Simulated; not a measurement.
# Phonon dispersion of CaO

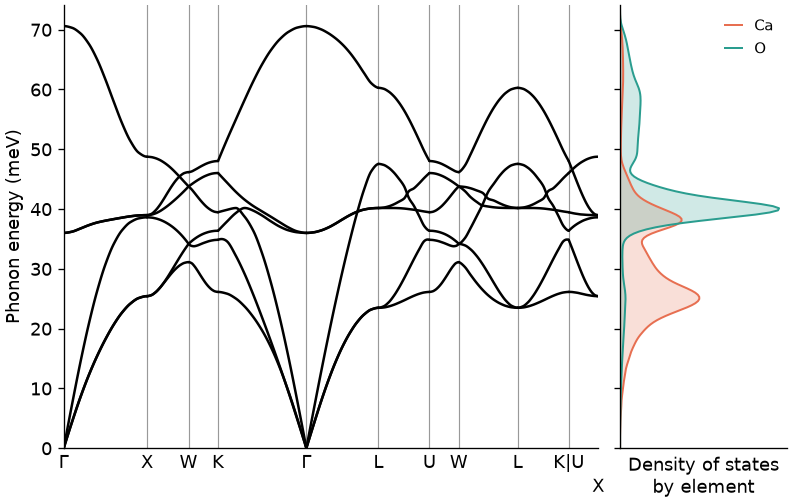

Lime (CaO, space group Fm3̄m, No. 225), with a = 4.708 Å. Frequencies computed with LDA from the forces in 4 × 4 × 4 supercells with displaced atoms, at the computed lattice constants. The density of states beside it is slightly smoothed.

On the lines shown the spectrum ends at 70.6 meV, at Γ. In the lowest 30 % of the frequency range Ca has 82 % of the density of states, in the highest quarter O has 85 %. The zero-point energy comes to 56 meV per atom. The LO–TO splitting is included. It puts the highest mode at Γ, approached from X, at 70.6 meV; without it all modes there would lie at 36.0 meV or below.

| point | frequencies (meV) |
| --- | --- |
| Γ | 0.0 (3×), 36.0 (2×), 70.6 |
| X | 25.4 (2×), 38.6, 39.0 (2×), 48.8 |
| W | 31.1, 34.2 (2×), 43.8 (2×), 46.2 |
| K | 26.1, 34.9, 36.4, 39.5, 46.0, 48.0 |
| L | 23.5 (2×), 40.2 (2×), 47.5, 60.3 |
| U | 26.1, 34.9, 36.4, 39.5, 46.0, 48.0 |

The run (finite-displacement phonons and thermal conductivity, LDA, CaO, 2 atoms in the unit cell, k-mesh 8×8×8, cutoff 420 eV, supercell 4×4×4, third-order supercell 4×4×4, dense mesh 23×23×23) took 2.5 min on 1 × NVIDIA GB200 with 18 threads of Arm Neoverse V2, shared host.
